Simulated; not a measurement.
**Magnetic state of FeO from several starts**

Does FeO prefer parallel or opposed moments?

Method: PBEsol with U = 4.5 eV on Fe d; plane-wave spin-polarised DFT, collinear, default PAW files, self-consistent single point.

In doubt: warnings of the run leave room for a lower electronic state (step 2), so energies may not be the lowest and differences between runs may mislead.

### 1. Set-up

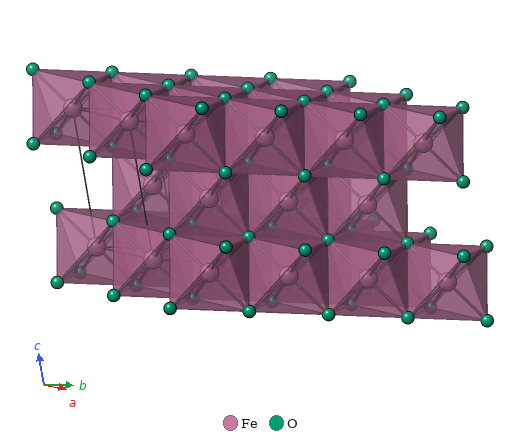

Start, viewed from a free direction; iron pink, oxygen teal. 2×3×1 cells are drawn. Some periodic images of atoms are drawn too.

### 2. Start 1: ferro ++

The first start has every moment pointing the same way.

File input.yaml:

```yaml
crystal:
  lattice:
    - [2.6281662533, -1.6021035014, 0.0]
    - [2.6281662533, 1.6021035014, 0.0]
    - [-1.3498295265, 0.0, 5.080058609]
  atoms:
    - { symbol: Fe, position: [0.5, 0.5, 0.5], spin: 4.0 }
    - { symbol: Fe, position: [0.0, 0.0, 0.0], spin: 4.0 }
    - { symbol: O, position: [0.75, 0.75, 0.25] }
    - { symbol: O, position: [0.25, 0.25, 0.75] }
magnetization:
  spin_polarized: true
kpoints:
  mp_grid: { grid: [8, 8, 6] }
hamiltonian:
  xc: pbesol
  hubbard: { sites: [{ species: Fe, l: d, u_eff: 4.5 }] }
scf:
  occupations: { method: fermi_dirac, width: 0.1 }
checkpoint:
  write: ground.run
  compress: false
  write_wavefunctions: false
  write_every: 100000
```

Launch:

```console
$ dft run input.yaml --threads 2 --pin off --max-ram 5120MiB --backend cpu --events-out ev --progress --plain --runs-dir out
```

Numbers of over 12 decimals in the logs are rounded to 6 here.

The log of the run:

```text
Fe: projections on atomic orbitals take those of the free atom [Ne] 3s2 3p6 3d6 4s2, of charge +0.00 (hamiltonian.pseudopotentials.projection_atoms); the dataset's partial waves leave at most 1.1e-6 of an orbital's norm unspanned inside its sphere
O: projections on atomic orbitals take those of the free atom [He] 2s2 2p4, of charge +0.00 (hamiltonian.pseudopotentials.projection_atoms); the dataset's partial waves leave at most 1.9e-8 of an orbital's norm unspanned inside its sphere
Engine: dft, aarch64-unknown-linux-gnu
Pseudopotentials: kind: paw
Pseudopotential: Fe, paw, valence charge 16, recommended cutoff 420 eV (normal), Fe.paw
Pseudopotential: O, paw, valence charge 6, recommended cutoff 420 eV (normal), O.paw
Functional definition: PBEsol
  exchange = pbesol_x
  correlation = pbesol_c
Crystal: 4 atoms, lattice volume = 42.780 Å³
Basis set: ecut = 420 eV, 837 PW (Γ)
Bands: 32, of which v1, the nominal top of the filled ones, is band 22 counted from 1 (21 counted from 0)
Symmetry: 8 space group operations
Space group: I4/mmm (ITA 139), of the structure as read, at distance tolerance 3.5e-5 Å
Magnetic group: BNS 139.531 (UNI 1191), of the structure as read, at distance tolerance 3.5e-5 Å
k-points: 114 of 384
Non-local potential: Fe, projectors of the file, l = 0: 3, l = 1: 2, l = 2: 3, l = 3: 1
Non-local potential: O, projectors of the file, l = 0: 2, l = 1: 2, l = 2: 1
PAW form: soft (Blöchl's): semilocal exchange-correlation on the pseudo side does not see the compensation charge
PAW frozen core: Fe, regenerated for the run's functional, and the local potential with it (the file was generated under x = pbe(κ = 0.804, μ = 0.219515), c = pbe(β = 0.066725))
PAW frozen core: O, regenerated for the run's functional, and the local potential with it (the file was generated under x = pbe(κ = 0.804, μ = 0.219515), c = pbe(β = 0.066725))
PAW one-centre angular grid: Fe, 590 points (default); XC on 64 Gauss nodes
PAW one-centre angular grid: O, 110 points (default); XC on 64 Gauss nodes
Initial density: superposition of atomic densities (chi_scale 0.1, normalization cell, long waves kept (reshape's long-wave potential 0.00 eV rms))
Starting moments: Σ|m| = 8 μB on 2 of 4 sites
Initial wavefunctions: pseudopotential atomic-orbital guess
Functional: x = pbesol(κ = 0.804, μ = 0.123457), c = pbesol(β = 0.046)
SCF iter   1: F=—  HF=-10013.983535 eV  |F-HF|=—  |Δ(HF+E_count)|=         —  Δρ=1.07e-1 (↑6.26e-2 ↓1.07e-1)  dr2=9.52e0  dr2_m=3.99e-1  M=7.986 μB ∫|m|=7.986 μB  β_m=0.30  ethr=3.10e-3  ⟨swp⟩=5.1  Hψ=25081  notcnv=0  defer=13
preconditioner: auto → Kerker (q_TF=auto, 2.741 Å⁻¹)  [metal: Δε(μ)=0.003 eV  Ē_g=12.418 eV  σ=0.100 eV  W_gap=0.01  n_scr=16 (ndim 8)  ℏωp=30.0 eV  f_vac=0.000  D(μ)=4.77/eV (n_scr^D=60)]
spin=Collinear: Kerker preconditioning applied to the charge; magnetization (m = ρ↑ − ρ↓) channel mixes plain (no charge-response kernel on spin).
SCF iter   2: F=—  HF=-10012.676422 eV  |F-HF|=—  |Δ(HF+E_count)|=    1.31e0  Δρ=3.03e-2 (↑2.90e-2 ↓3.03e-2)  dr2=7.05e-1  dr2_m=1.31e-1  M=8.013 μB ∫|m|=8.013 μB  β_m=1.00  ethr=3.10e-3  ⟨swp⟩=3.4  Hψ=16433  notcnv=0  defer=334
SCF iter   3: F=—  HF=-10012.927980 eV  |F-HF|=—  |Δ(HF+E_count)|=   2.52e-1  Δρ=1.75e-2 (↑1.75e-2 ↓1.29e-2)  dr2=1.64e-1  dr2_m=1.41e-2  M=8.023 μB ∫|m|=8.039 μB  β_m=1.00  ethr=1.60e-3  ⟨swp⟩=2.2  Hψ=11058  notcnv=0  defer=315
SCF iter   4: F=—  HF=-10013.112394 eV  |F-HF|=—  |Δ(HF+E_count)|=   1.84e-1  Δρ=7.37e-3 (↑4.63e-3 ↓7.37e-3)  dr2=2.64e-2  dr2_m=3.24e-3  M=8.036 μB ∫|m|=8.062 μB  β_m=1.00  ethr=3.74e-4  ⟨swp⟩=2.1  Hψ=12043  notcnv=0  defer=315
SCF iter   5: F=—  HF=-10013.220635 eV  |F-HF|=—  |Δ(HF+E_count)|=   1.08e-1  Δρ=9.15e-3 (↑2.70e-3 ↓9.15e-3)  dr2=1.26e-2  dr2_m=6.36e-3  M=8.023 μB ∫|m|=8.049 μB  β_m=0.30  ethr=6.01e-5  ⟨swp⟩=2.3  Hψ=12196  notcnv=0  defer=308
Mixer restart at iter 5: flushing history
spin-set hold released at iteration 5 (site moments contracting): the magnetisation degrees of freedom join the quasi-Newton model from the next iteration; the mixer history was flushed
SCF iter   6: F=—  HF=-10013.328049 eV  |F-HF|=—  |Δ(HF+E_count)|=   1.07e-1  Δρ=1.73e-2 (↑2.36e-3 ↓1.73e-2)  dr2=3.35e-2  dr2_m=2.73e-2  M=8.018 μB ∫|m|=8.041 μB  β_m=0.65  ethr=2.86e-5  ⟨swp⟩=1.4  Hψ=7449  notcnv=0  defer=308
SCF iter   7: F=—  HF=-10013.530948 eV  |F-HF|=—  |Δ(HF+E_count)|=   2.03e-1  Δρ=3.08e-2 (↑2.13e-3 ↓3.08e-2)  dr2=1.00e-1  dr2_m=9.13e-2  M=8.012 μB ∫|m|=8.029 μB  β_m=0.82  ethr=2.86e-5  ⟨swp⟩=2.4  Hψ=11022  notcnv=0  defer=308
SCF iter   8: F=—  HF=-10013.356324 eV  |F-HF|=—  |Δ(HF+E_count)|=   1.75e-1  Δρ=2.13e-2 (↑2.53e-3 ↓2.13e-2)  dr2=7.60e-2  dr2_m=4.02e-2  M=8.010 μB ∫|m|=8.039 μB  β_m=0.91  ethr=2.86e-5  ⟨swp⟩=2.0  Hψ=14359  notcnv=0  defer=346
SCF iter   9: F=—  HF=-10013.256644 eV  |F-HF|=—  |Δ(HF+E_count)|=   9.97e-2  Δρ=6.02e-3 (↑3.07e-3 ↓6.02e-3)  dr2=6.67e-3  dr2_m=6.32e-3  M=8.016 μB ∫|m|=8.053 μB  β_m=0.96  ethr=2.86e-5  ⟨swp⟩=2.0  Hψ=15132  notcnv=0  defer=359
[...]
SCF 1 converged in 25 iterations: F = -10013.254317 eV  dr2 = 6.83e-9
  greatest PAW one-centre occupation: 1.005 electrons in one spin orbital (limit 2), on the Fe atom at site 1 (counted from 0), in its partial waves of l = 1
Following the negative reading down, search 1: the free energy F (with its fill's electron-count term) along its direction. At the converged state itself: F - F(close) = +2.547e-11 eV
  point 1 (+, 4.0e-4 eV away): F - F(close) = -1.202e-3 eV
  point 2 (+, 1.6e-3 eV away): F - F(close) = -4.853e-3 eV
  point 3 (+, 6.4e-3 eV away): F - F(close) = -1.977e-2 eV
  point 4 (+, 2.6e-2 eV away): F - F(close) = -8.087e-2 eV
  point 5 (+, 1.0e-1 eV away): F - F(close) = -3.110e-1 eV
  point 6 (+, 4.1e-1 eV away): F - F(close) = -8.727e-1 eV
  point 7 (+, 1.6e0 eV away): F - F(close) = -1.344e0 eV
  point 8 (+, 6.6e0 eV away): F - F(close) = -1.327e0 eV
  point 9 (-, 1.0e-1 eV away): F - F(close) = -2.139e-1 eV
  point 10 (-, 4.1e-1 eV away): F - F(close) = -5.231e-1 eV
  point 11 (-, 1.6e0 eV away): F - F(close) = -9.452e-1 eV
  point 12 (-, 6.6e0 eV away): F - F(close) = -7.911e-1 eV
Initial density: handed on by an earlier stage of this run
Starting moments: Σ|m| = 8 μB on 2 of 4 sites; this step starts from the density that it was given
Initial wavefunctions: those handed on with the density
[...]
preconditioner: auto → none  [insulator: Δε(μ)=0.761 eV  Ē_g=13.072 eV  σ=0.100 eV  W_gap=0.89  n_scr=16 (ndim 8)  ℏωp=30.0 eV  f_vac=0.000  D(μ)=0.01/eV (n_scr^D=0)  ε∞_Penn≈6.3]
[...]
SCF 2 converged in 40 iterations: F = -10014.946367 eV  dr2 = 7.80e-9
The result is that of the SCF that stage 1 started: 1.7 eV lower in free energy than the state whose close was followed first; 25 iterations were spent on what was left
Symmetry: 4 space group operations
Initial density: read from a saved state, or passed on in memory by an earlier SCF of this step, an earlier step, the calling program or the single point that the run made first
Initial wavefunctions: those read from a saved state, or passed on in memory by an earlier step or the calling program
[...]
preconditioner: auto → none  [insulator: Δε(μ)=0.684 eV  Ē_g=13.076 eV  σ=0.100 eV  W_gap=0.88  n_scr=16 (ndim 8)  ℏωp=30.0 eV  f_vac=0.000  D(μ)=0.01/eV (n_scr^D=0)  ε∞_Penn≈6.3]
[...]
SCF iter   3: F=-10014.946374 eV  HF=-10014.946374 eV  |F-HF|=4.16e-9  |Δ(HF+E_count)|=   1.98e-5  Δρ=9.85e-6 (↑9.85e-6 ↓5.27e-6)  dr2=1.70e-8  dr2_m=1.23e-8  M=8.000 μB ∫|m|=8.000 μB  ethr=2.27e-10  ⟨swp⟩=4.2  Hψ=25670  notcnv=0
SCF iter   4: F=—  HF=-10014.946675 eV  |F-HF|=—  |Δ(HF+E_count)|=   3.01e-4  Δρ=6.81e-5 (↑6.81e-5 ↓4.40e-5)  dr2=1.57e-6  dr2_m=3.63e-7  M=8.000 μB ∫|m|=8.000 μB  ethr=3.86e-11  ⟨swp⟩=4.5  Hψ=38211  notcnv=0
SCF iter   5: F=-10014.946680 eV  HF=-10014.946680 eV  |F-HF|=7.80e-9  |Δ(HF+E_count)|=   5.26e-6  Δρ=4.30e-6 (↑4.30e-6 ↓4.15e-6)  dr2=1.54e-8  dr2_m=2.23e-9  M=8.000 μB ∫|m|=8.000 μB  ethr=2.27e-10  ⟨swp⟩=3.9  Hψ=29013  notcnv=0
iter 6 did not close the SCF: its close was put off until two iterations running show no level that it waits for move by more than its bar (scf_convergence_deferred on its scf_iter line)
SCF iter   6: F=-10014.946680 eV  HF=-10014.946680 eV  |F-HF|=7.84e-9  |Δ(HF+E_count)|=  1.64e-11  Δρ=4.31e-6 (↑4.31e-6 ↓4.17e-6)  dr2=1.55e-8  dr2_m=2.24e-9  M=8.000 μB ∫|m|=8.000 μB  ethr=3.50e-11  ⟨swp⟩=2.4  Hψ=29625  notcnv=0
SCF iter   7: F=-10014.946680 eV  HF=-10014.946680 eV  |F-HF|=2.67e-9  |Δ(HF+E_count)|=  3.17e-10  Δρ=1.75e-6 (↑1.75e-6 ↓1.61e-6)  dr2=2.95e-9  dr2_m=4.61e-11  M=8.000 μB ∫|m|=8.000 μB  ethr=5.61e-11  ⟨swp⟩=1.0  Hψ=18349  notcnv=0
SCF 3 converged in 7 iterations: F = -10014.946680 eV  dr2 = 2.95e-9
  greatest PAW one-centre occupation: 1.005 electrons in one spin orbital (limit 2), on the Fe atom at site 0 (counted from 0), in its partial waves of l = 1
an SCF along what the orbitals of the run's state read of its open shells (or to have them read: on a GPU, or by another smearing), with 4 of the crystal's symmetry operations given up, reached no lower state that the run goes on to. This is no proof of a minimum
k-points: 196 of 384
iter 1 solved again at ethr=1.76e-11 eV; its pass at ethr=2.27e-6 eV (dr2=7.76e-9 eV) is discarded
SCF iter   1: F=—  HF=-10014.946367 eV  |F-HF|=—  |Δ(HF+E_count)|=         —  Δρ=8.74e-6 (↑4.76e-7 ↓8.74e-6)  dr2=7.76e-9  dr2_m=7.43e-9  M=8.000 μB ∫|m|=8.000 μB  ethr=1.76e-11  ⟨swp⟩=1.0  Hψ=56934  notcnv=0
SCF iter   2: F=—  HF=-10014.946364 eV  |F-HF|=—  |Δ(HF+E_count)|=   2.38e-6  Δρ=2.16e-4 (↑2.16e-4 ↓1.27e-4)  dr2=1.56e-5  dr2_m=1.04e-6  M=8.000 μB ∫|m|=8.000 μB  ethr=2.27e-6  ⟨swp⟩=4.0  Hψ=72129  notcnv=0
SCF iter   3: F=-10014.946365 eV  HF=-10014.946365 eV  |F-HF|=2.18e-8  |Δ(HF+E_count)|=   7.08e-7  Δρ=7.90e-6 (↑7.90e-6 ↓5.87e-6)  dr2=3.04e-8  dr2_m=1.46e-9  M=8.000 μB ∫|m|=8.000 μB  ethr=2.27e-10  ⟨swp⟩=4.4  Hψ=44093  notcnv=0
an SCF along what the orbitals of the run's state read of its open shells (or to have them read: on a GPU, or by another smearing), with 4 of the crystal's symmetry operations given up (196 k-points in place of 114), reached no lower state that the run goes on to. This is no proof of a minimum
WARN: an SCF from antiferromagnetic starting moments (-4.00, 4.00, 0.00, 0.00 Bohr magnetons, atom by atom) was not made, by what the run has read of turns of its moments that order reads lower: the deck asks for what bars it, or types moments that do (magnetization.spin_polarized, in the input reference, names some of the keys), or the run goes by scf.lower_state_search: light, the default, which as a rule tries one only behind a close that has lost an order of both signs, or on which an open d or half-filled 4f shell of a PAW file has lost a moment that was set nearer to Hund's than to what is left; [rest of the remark cut]
SCF converged after 40 iterations
Magnetization: 8.0000 μB (26.0000 up, 18.0000 down)
Absolute magnetization: 8.0001 μB (∫|ρ↑−ρ↓|, with the PAW one-centre terms)
Spin contamination: 0.0104 ħ² per cell (⟨S²⟩ above its minimum at these occupations)
Per-site moments (μB) at R_I (Å): [(3.424655, 0.859399), (3.424655, 0.859399), (0.183689, 0.859399), (0.183689, 0.859399)]
Free energy (F): -10014.946367 eV
Harris-Foulkes:  -10014.946367 eV  (|F-HF|=2.86e-8)
Internal energy: -10014.946049 eV  (E = F + TS)
E sigma→0 (E₀):  -10014.946208 eV
Entropy (-TS):   -0.000318 eV (-0.079 meV/atom)
Fermi energy:    12.764876 eV
--- Per-component energies (eV) ---
  E_band       = -606.881977
  E_kinetic    = 1024.912855
  E_local      = -5388.579915  (includes V_loc(G=0)·N_el)
  E_nonlocal   = 565.642531
  E_hartree    = 2188.188826
  E_xc         = -370.616637
  E_vxc        = -477.481264  (∫ρ·V_xc dr)
  E_hubbard    = 1.269936  (on-site DFT+U / exact-exchange correction)
  E_vhub       = -25.589890  (the Hubbard potential's part of the band-sum identity)
  E_paw        = -2986.094102  (= ΣΔE_a)
  E_vpaw       = -682.170405  (= ΣTr[D̂ρ^β])
  E_aug_tail   = 0.005844  (compensation charges beyond the density's cutoff)
  E_ewald      = -5050.104365
  E_core_change = 0.428979  (= ΣΔE_core)
  E_smearing   = -0.000318  (= −TS)
  E_closure    = 0.000000  (closes the sum)
  Σ components = -10014.946367   (vs F -10014.946367, Δ=0.00e0)
--- Band table (eV; the first three rows and the last of 228) ---
  k-point 0 ↑: bands = [... 18 lower, 7.8450, 8.3552, 9.6358, 9.7071, 10.0465, 10.0510, 11.8810, 12.2871, ... 6 higher]
  k-point 1 ↑: bands = [... 18 lower, 7.7908, 8.2302, 9.4521, 9.6191, 10.1418, 10.2220, 11.7836, 12.1545, ... 6 higher]
  k-point 2 ↑: bands = [... 18 lower, 7.6510, 7.8453, 9.1797, 9.4171, 10.6319, 10.6454, 11.5067, 11.7839, ... 6 higher]
  k-point 113 ↓: bands = [... 18 lower, 15.7347, 15.7347, 15.9161, 15.9161, 16.1637, 16.1637, 16.9826, 16.9826, ... 6 higher]
Occupation matrices written to <dir>
```

The job ended after 3.2 min (2 threads of Arm Neoverse V2, shared host; peak memory 1.6 GiB; 6.1 min of CPU time).

Site moment by atom:

```tsv
atom	site moment (μB)
Fe1	3.42
Fe2	3.42
O3	0.18
O4	0.18
```

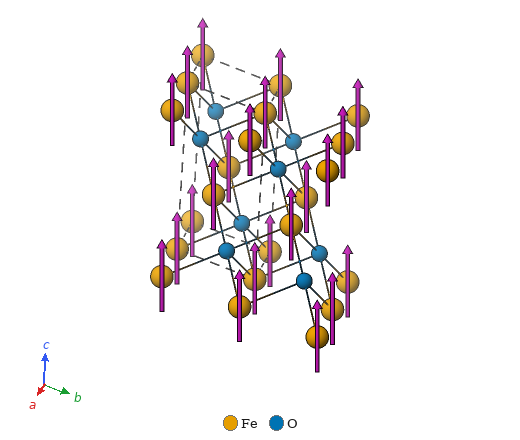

Site moment as arrows, the longest 3.42 μB. Up and down stand for the sign. Arrows give size and sign along the axis of quantisation, drawn up and down the page. Bonds to atoms that aren't drawn are left out. 2×2×1 cells are drawn. Some periodic images of atoms are drawn too.

The run ends ferromagnetic, with moments up to 3.42 μB.

### 3. Order 2, typed as antiferro +−

Opposed moments come next; the k mesh has the same density, so that energies compare.

The shells start from the occupation matrices of the lowest run so far, in the hope that the orders share one orbital state.

File input.yaml:

```yaml
crystal:
  lattice:
    - [2.6281662533, -1.6021035014, 0.0]
    - [2.6281662533, 1.6021035014, 0.0]
    - [-1.3498295265, 0.0, 5.080058609]
  atoms:
    - { symbol: Fe, position: [0.5, 0.5, 0.5], spin: 4.0 }
    - { symbol: Fe, position: [0.0, 0.0, 0.0], spin: -4.0 }
    - { symbol: O, position: [0.75, 0.75, 0.25] }
    - { symbol: O, position: [0.25, 0.25, 0.75] }
magnetization:
  spin_polarized: true
kpoints:
  mp_grid: { grid: [8, 8, 6] }
hamiltonian:
  xc: pbesol
  hubbard:
    occupation_matrices:
      a0_more:
        matrix:
          - [0.9979, -0.0004, 0.0, -0.0003, 0.0]
          - [-0.0004, 0.9944, 0.0, -0.0022, 0.0]
          - [0.0, 0.0, 0.9971, 0.0, 0.0006]
          - [-0.0003, -0.0022, 0.0, 0.9966, 0.0]
          - [0.0, 0.0, 0.0006, 0.0, 0.9976]
      a0_less:
        matrix:
          - [0.6577, -0.2657, 0.0, 0.3639, 0.0]
          - [-0.2657, 0.2129, 0.0, -0.1177, 0.0]
          - [0.0, 0.0, 0.0596, 0.0, -0.0185]
          - [0.3639, -0.1177, 0.0, 0.278, 0.0]
          - [0.0, 0.0, -0.0185, 0.0, 0.0565]
      a1_more:
        matrix:
          - [0.9979, -0.0004, 0.0, -0.0003, 0.0]
          - [-0.0004, 0.9944, 0.0, -0.0022, 0.0]
          - [0.0, 0.0, 0.9971, 0.0, 0.0006]
          - [-0.0003, -0.0022, 0.0, 0.9966, 0.0]
          - [0.0, 0.0, 0.0006, 0.0, 0.9976]
      a1_less:
        matrix:
          - [0.6577, -0.2657, 0.0, 0.3639, 0.0]
          - [-0.2657, 0.2129, 0.0, -0.1177, 0.0]
          - [0.0, 0.0, 0.0596, 0.0, -0.0185]
          - [0.3639, -0.1177, 0.0, 0.278, 0.0]
          - [0.0, 0.0, -0.0185, 0.0, 0.0565]
    sites:
      - { site: 0, l: d, u_eff: 4.5, starting_ns: [{ spin: up, occupation_matrix: a0_more }, { spin: down, occupation_matrix: a0_less }] }
      - { site: 1, l: d, u_eff: 4.5, starting_ns: [{ spin: up, occupation_matrix: a1_less }, { spin: down, occupation_matrix: a1_more }] }
scf:
  occupations: { method: fermi_dirac, width: 0.1 }
  lower_state_search: "off"
checkpoint:
  write: ground.run
  compress: false
  write_wavefunctions: false
  write_every: 100000
```

The log of the run:

```text
[...]
Crystal: 4 atoms, lattice volume = 42.780 Å³
Basis set: ecut = 420 eV, 837 PW (Γ)
Bands: 32, of which v1, the nominal top of the filled ones, is band 22 counted from 1 (21 counted from 0)
Symmetry: 4 space group operations
[...]
k-points: 114 of 384
[...]
Starting moments: Σ|m| = 8 μB on 2 of 4 sites
Starting magnetic order: antiferromagnet; a translation exchanges its spin sublattices: spin-degenerate at every k-point
[...]
SCF iter   1: F=—  HF=-10016.341045 eV  |F-HF|=—  |Δ(HF+E_count)|=         —  Δρ=1.07e-1 (↑1.07e-1 ↓1.07e-1)  dr2=1.10e1  dr2_m=8.96e-1  M=0.000 μB ∫|m|=6.943 μB  β_m=0.30  ethr=3.10e-3  ⟨swp⟩=4.8  Hψ=12569  notcnv=0  defer=72
[...]
SCF iter  36: F=-10015.077464 eV  HF=-10015.077464 eV  |F-HF|=3.50e-8  |Δ(HF+E_count)|=   7.17e-7  Δρ=7.05e-6 (↑7.05e-6 ↓7.05e-6)  dr2=9.87e-9  dr2_m=9.67e-9  M=0.000 μB ∫|m|=7.502 μB  ethr=2.12e-10  ⟨swp⟩=3.1  Hψ=9152  notcnv=0
SCF 1 converged in 36 iterations: F = -10015.077464 eV  dr2 = 9.87e-9
[...]
SCF converged after 36 iterations
Magnetization: 0.0000 μB (22.0000 up, 22.0000 down)
Absolute magnetization: 7.5024 μB (∫|ρ↑−ρ↓|, with the PAW one-centre terms)
[...]
Per-site moments (μB) at R_I (Å): [(3.380552, 0.859399), (-3.380552, 0.859399), (2.1562381759943525e-16, 0.859399), (-2.2186214880357658e-16, 0.859399)]
Free energy (F): -10015.077464 eV
[...]
Internal energy: -10015.077447 eV  (E = F + TS)
E sigma→0 (E₀):  -10015.077456 eV
Entropy (-TS):   -0.000017 eV (-0.004 meV/atom)
Fermi energy:    12.742744 eV
[...]
--- Specified on-site occupations, and those of the state reported ---
  electrons in the specified blocks: 12.4966 specified, 12.5416 found
  site 1 (l=d) ↑: largest change of an orbital's occupation 0.3122; electrons 1.2647 specified, 1.2921 found; spectral distance 0.0179
  site 0 (l=d) ↓: largest change of an orbital's occupation 0.3122; electrons 1.2647 specified, 1.2921 found; spectral distance 0.0179
[...]
Occupation matrices written to <dir>
```

It took 14 s on 2 threads; peak memory 0.49 GiB.

Site moment by atom:

```tsv
atom	site moment (μB)
Fe1	3.38
Fe2	-3.38
O3	0.00
O4	0.00
```

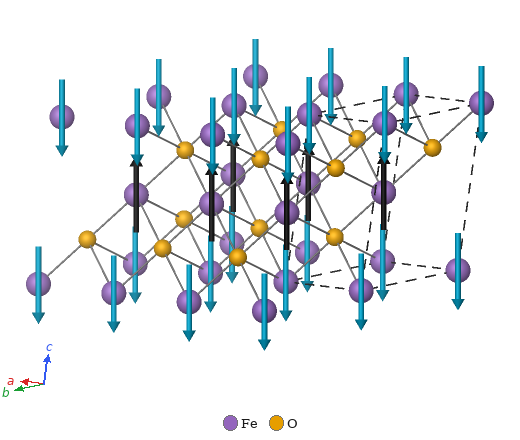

Site moment as arrows, the longest 3.38 μB. Up and down stand for the sign. Arrows give size and sign along the axis of quantisation, drawn up and down the page. The two directions have two colours. Bonds to atoms that aren't drawn are left out. 3×2×1 cells are drawn. Some periodic images of atoms are drawn too.

The run ends antiferromagnetic, with moments up to 3.38 μB, 32.8 meV an atom below the first run in free energy.

(Part 1 of 2 ends here.)

[Logs and program files are shortened in this print: banners, set-up blocks, solver, clock and traceback lines can be left out without a mark of their own.]

[Logs are printed without paths, hosts, clocks, repeated set-up lines and the standing remarks that a program may print on its own settings, such as how far it seeks lower states.]

[Hosts, paths, dates, database ids (printed as entryN), source tags and the programs' standing remarks are cut or masked in the printed files.]

[Where a cell is said to come from a database of computed structures, the database is the Materials Project.]
